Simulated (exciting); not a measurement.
The P L₂,₃ edge of atom 2 in KPF6, space group R-3, with 6 F at 1.62 Å (octahedral, site symmetry -3), was computed at 4 levels: exchange and screened direct term (singlet BSE), exchange term alone (RPA), independent particles and screened direct term alone. Common settings: exciting, all-electron LAPW+lo, PBEsol, 2×2×2 shifted k points, 40 conduction bands, |G+q| up to 3 bohr⁻¹ (2.5 in the exchange term), full RPA screening with nempty = 70, Lorentzian half width 0.45 eV.

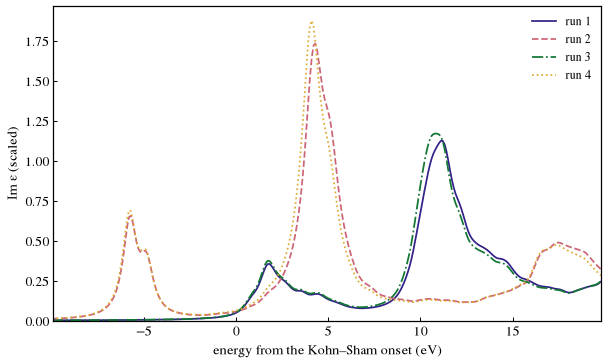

Energy from the Kohn–Sham onset, core level to the lowest empty state found on the meshes used; all runs on one relative scale.

Q: Which run is which, and why?

Run 1: exchange term alone (RPA); highest local maximum in the window at 11.1 eV. Run 2: exchange and screened direct term (singlet BSE); highest local maximum in the window at 4.3 eV. Run 3: independent particles; highest local maximum in the window at 10.8 eV. Run 4: screened direct term alone; highest local maximum in the window at 4.1 eV. The attractive direct term pulls weight down: the curves pass 0.26 at 1.4, -6.3, 1.3 and -6.3 eV in the order of the runs. Exchange is repulsive: the centre of weight of the curve lies at 6.6 eV with it and at 6.3 eV without it. Fine structure above the first lines is partly noise of the 8-point mesh. Exchange alone moves the bare spectrum by 11 % r.m.s., towards higher energy.

Measured cost of this study's runs, whether or not they are used above (exciting, PBEsol, LAPW, KPF6, 8 atoms), on shared hosts:

| run | k-mesh | empty bands | hardware | runs | wall time |
| --- | --- | --- | --- | --- | --- |
| SCF | 3×3×3 | – | 2 MPI ranks of Intel Xeon Platinum 8488C (Sapphire Rapids) | 2 | 6.1 to 8.7 min each |
| core-level BSE | 2×2×2 | 40 | 2 MPI ranks of Intel Xeon Platinum 8488C (Sapphire Rapids) | 1 | 15 min |
| independent-particle core spectrum, from stored matrix elements | 2×2×2 | 40 | 2 threads of Intel Xeon Platinum 8488C (Sapphire Rapids) | 1 | 3 s |
| core-level BSE without the direct term, from stored matrix elements | 2×2×2 | 40 | 2 threads of Intel Xeon Platinum 8488C (Sapphire Rapids) | 1 | 6 s |
| core-level BSE without exchange, from stored matrix elements | 2×2×2 | 40 | 2 threads of Intel Xeon Platinum 8488C (Sapphire Rapids) | 1 | 6 s |

Each time is that of one step. Some steps read the files of earlier runs, which need not all be listed here.

[Hosts, paths, dates, database ids (printed as entryN), source tags and the programs' standing remarks are cut or masked in the printed files.]
